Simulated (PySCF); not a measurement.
# r2SCAN/cc-pVDZ run of C4H4 (1-buten-3-yne)

Aim: the energy change on altering one bond length of C4H4 (1-buten-3-yne) at r2SCAN/cc-pVDZ, from 2 runs. The job is set up through a Python script.

The results are computed with PySCF 2.14.0.

1 further run of the same task is left out (set aside as unsound or not needed).

**The experiment to reproduce.**

NIST CCCBDB quotes, for the gas: dipole moment 0.22 D.

The results are compared with them further down.

## 1. The molecule

C4H4 has 8 atoms, charge 0, and is taken as a singlet. SMILES: `C#CC=C`. The shape is that of a PBE0-D4/def2-TZVP optimisation.

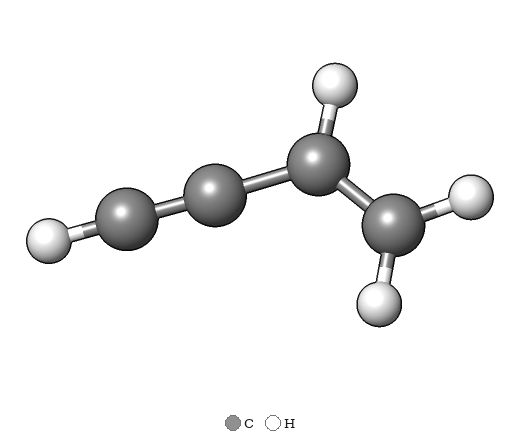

Viewed from a chosen angle; carbon grey, hydrogen white.

## 2. The energy at r2SCAN/cc-pVDZ

geometry.xyz reads:

```xyz
8

C     -1.091410     1.580200    -0.894340
C     -0.344360     0.836000    -0.315100
C      0.557310    -0.009980     0.378930
C      0.447630    -1.336260     0.433930
H     -1.757270     2.231190    -1.409380
H      1.379720     0.485740     0.888310
H      1.169620    -1.929270     0.981270
H     -0.361240    -1.857610    -0.063610
```

job.py reads:

```python
from pyscf import gto, dft

mol = gto.Mole()
mol.atom = 'geometry.xyz'
mol.max_memory = 1860
mol.charge = 0
mol.basis = 'cc-pvdz'
mol.verbose = 4
mol.spin = 0
mol.build()

mf = dft.RKS(mol)
mf.xc = 'r2scan'
mf.conv_tol = 1e-10
mf.grids.level = 5
mf.kernel()
if not mf.converged:
    mf = mf.newton().run(mf.mo_coeff, mf.mo_occ)

e_final = mf.e_tot
print('E(%s) = %.9f' % ('R2SCAN', e_final))
```

Started as:

```console
$ OMP_NUM_THREADS=1 python job.py
```

Standard output:

```text
PySCF version 2.14.0

[INPUT] num. atoms = 8
[INPUT] num. electrons = 28
[INPUT] charge = 0
[INPUT] spin (= nelec alpha-beta = 2S) = 0
[INPUT] symmetry False subgroup None
[INPUT] Mole.unit = angstrom
[INPUT] Symbol           X                Y                Z      unit          X                Y                Z       unit  Magmom
[INPUT]  1 C     -1.091410000000   1.580200000000  -0.894340000000 AA   -2.062465989612   2.986145222038  -1.690057662244 Bohr   0.0
[INPUT]  2 C     -0.344360000000   0.836000000000  -0.315100000000 AA   -0.650746088255   1.579811040136  -0.595452701850 Bohr   0.0
[INPUT]  3 C      0.557310000000  -0.009980000000   0.378930000000 AA    1.053163266481  -0.018859466723   0.716073920381 Bohr   0.0
[INPUT]  4 C      0.447630000000  -1.336260000000   0.433930000000 AA    0.845898105139  -2.525165431211   0.820008857233 Bohr   0.0
[INPUT]  5 H     -1.757270000000   2.231190000000  -1.409380000000 AA   -3.320759026914   4.216338031868  -2.663342205440 Bohr   0.0
[INPUT]  6 H      1.379720000000   0.485740000000   0.888310000000 AA    2.607292928585   0.917915567746   1.678662613712 Bohr   0.0
[INPUT]  7 H      1.169620000000  -1.929270000000   0.981270000000 AA    2.210261469814  -3.645791920340   1.854331554252 Bohr   0.0
[INPUT]  8 H     -0.361240000000  -1.857610000000  -0.063610000000 AA   -0.682644665238  -3.510374146253  -0.120205478784 Bohr   0.0

nuclear repulsion = 90.4501758378868
number of shells = 32
number of NR pGTOs = 132
number of NR cGTOs = 76
basis = cc-pvdz
ecp = {}

******** <class 'pyscf.dft.rks.RKS'> ********
method = RKS
initial guess = minao
damping factor = 0
level_shift factor = 0
DIIS = <class 'pyscf.scf.diis.CDIIS'>
diis_start_cycle = 1
diis_space = 8
diis_damp = 0
SCF conv_tol = 1e-10
SCF conv_tol_grad = None
SCF max_cycles = 50
direct_scf = True
direct_scf_tol = 1e-13
XC library pyscf.dft.libxc version 7.0.0
    S. Lehtola, C. Steigemann, M. J.T. Oliveira, and M. A.L. Marques.,  SoftwareX 7, 1–5 (2018)
XC functionals = r2scan
    J. W. Furness, A. D. Kaplan, J. Ning, J. P. Perdew, and J. Sun.,  J. Phys. Chem. Lett. 11, 8208-8215 (2020)
    J. W. Furness, A. D. Kaplan, J. Ning, J. P. Perdew, and J. Sun.,  J. Phys. Chem. Lett. 11, 9248-9248 (2020)
    J. W. Furness, A. D. Kaplan, J. Ning, J. P. Perdew, and J. Sun.,  J. Phys. Chem. Lett. 11, 8208-8215 (2020)
    J. W. Furness, A. D. Kaplan, J. Ning, J. P. Perdew, and J. Sun.,  J. Phys. Chem. Lett. 11, 9248-9248 (2020)
radial grids:
    Treutler-Ahlrichs [JCP 102, 346 (1995); DOI:10.1063/1.469408] (M4) radial grids

becke partition: Becke, JCP 88, 2547 (1988); DOI:10.1063/1.454033
pruning grids: <function nwchem_prune>
grids dens level: 5
symmetrized grids: False
atomic radii adjust function: <function treutler_atomic_radii_adjust>
small_rho_cutoff = 0
Set gradient conv threshold to 1e-05
Initial guess from minao.
tot grids = 266072
init E= -154.986532664129
  HOMO = -0.307544706391832  LUMO = -0.125000617860685  gap/eV = 4.96728
cycle= 1 E= -154.60293717735  delta_E= 0.384  |g|= 0.36  |ddm|= 3.12
  HOMO = -0.165046588730573  LUMO = -0.00735397190295695  gap/eV = 4.29103
cycle= 2 E= -154.605270395976  delta_E= -0.00233  |g|= 0.353  |ddm|= 0.716
  HOMO = -0.228346061989869  LUMO = -0.0583908751936182  gap/eV = 4.62472
cycle= 3 E= -154.641289042874  delta_E= -0.036  |g|= 0.0479  |ddm|= 0.378
  HOMO = -0.228135956095204  LUMO = -0.0571320438640819  gap/eV = 4.65325
cycle= 4 E= -154.641459341402  delta_E= -0.00017  |g|= 0.0397  |ddm|= 0.07
  HOMO = -0.227902713831718  LUMO = -0.0577134012817555  gap/eV = 4.63109
cycle= 5 E= -154.641897840052  delta_E= -0.000438  |g|= 0.00527  |ddm|= 0.0349
  HOMO = -0.227972328569779  LUMO = -0.057571154804569  gap/eV = 4.63685
cycle= 6 E= -154.64190514267  delta_E= -7.3e-06  |g|= 0.00202  |ddm|= 0.0072
  HOMO = -0.22805665204351  LUMO = -0.0576727657100937  gap/eV = 4.63638
cycle= 7 E= -154.641906053035  delta_E= -9.1e-07  |g|= 0.000838  |ddm|= 0.00221
  HOMO = -0.228065357215249  LUMO = -0.0577047016128005  gap/eV = 4.63575
cycle= 8 E= -154.64190625413  delta_E= -2.01e-07  |g|= 0.00022  |ddm|= 0.000938
  HOMO = -0.22807131131875  LUMO = -0.0577037265486338  gap/eV = 4.63594
cycle= 9 E= -154.641906268583  delta_E= -1.45e-08  |g|= 2.39e-05  |ddm|= 0.00025
  HOMO = -0.228071896806383  LUMO = -0.0577046515677981  gap/eV = 4.63593
cycle= 10 E= -154.641906268769  delta_E= -1.85e-10  |g|= 4.29e-06  |ddm|= 3.64e-05
  HOMO = -0.228072064094032  LUMO = -0.0577047142913507  gap/eV = 4.63593
cycle= 11 E= -154.641906268774  delta_E= -5.8e-12  |g|= 6.66e-07  |ddm|= 7.59e-06
  HOMO = -0.228071865211999  LUMO = -0.0577045675696604  gap/eV = 4.63593
Extra cycle  E= -154.641906268774  delta_E= 2.27e-13  |g|= 8.61e-07  |ddm|= 1.75e-06
converged SCF energy = -154.641906268774
E(R2SCAN) = -154.641906269
```

It took 27 s on 1 thread of Arm Neoverse V2, shared host; peak memory 0.42 GiB.

## 3. The distorted shape at the same level

input.py reads:

```python
from pyscf import gto, dft

system = gto.M(
    atom=[
    ('C', (-0.991517, 1.482537, -0.817073)),
    ('C', (-0.244467, 0.738337, -0.237833)),
    ('C', (0.657203, -0.107643, 0.456197)),
    ('C', (0.547523, -1.433923, 0.511197)),
    ('H', (-1.757270, 2.231190, -1.409380)),
    ('H', (1.479613, 0.388077, 0.965577)),
    ('H', (1.269513, -2.026933, 1.058537)),
    ('H', (-0.261347, -1.955273, 0.013657)),
],
    spin=0,
    charge=0,
    verbose=3,
    basis='cc-pvdz',
    max_memory=1860,
)

mf = dft.RKS(system, xc='r2scan')
mf.conv_tol = 1e-10
mf.grids.level = 5
mf.kernel()
if not mf.converged:
    mf = mf.newton().run(mf.mo_coeff, mf.mo_occ)

e_final = mf.e_tot
print('Final energy', e_final)
```

Started as:

```console
$ OMP_NUM_THREADS=1 python input.py
```

Standard output:

```text
converged SCF energy = -154.628992233135
Final energy -154.6289922331352
```

Run time: 27 s. Hardware: 1 thread of Arm Neoverse V2, shared host; peak memory 0.42 GiB.

## 4. Outcome

At r2SCAN/cc-pVDZ:

| quantity | value |
| --- | --- |
| first shape: total energy | -154.64191 Eh |
| first shape: dipole moment | 0.37 D |
| first shape: HOMO energy | -6.21 eV |
| first shape: LUMO energy | -1.57 eV |
| first shape: HOMO–LUMO gap | 4.64 eV |
| distorted shape: total energy | -154.62899 Eh |
| distorted shape: dipole moment | 0.19 D |
| distorted shape: HOMO energy | -6.18 eV |
| distorted shape: LUMO energy | -1.54 eV |
| distorted shape: HOMO–LUMO gap | 4.64 eV |
| energy change with the C1–H5 bond stretched from 1.064 to 1.224 Å | 0.351 eV |

**Reading.** With the C1–H5 bond stretched from 1.064 to 1.224 Å the energy rises by 0.35 eV (33.9 kJ/mol). The first shape isn't relaxed at this level, so the change isn't measured from a minimum. Experiment gives 0.22 D for the dipole moment (NIST CCCBDB), so the computed value is 0.15 D (67 %) too high.
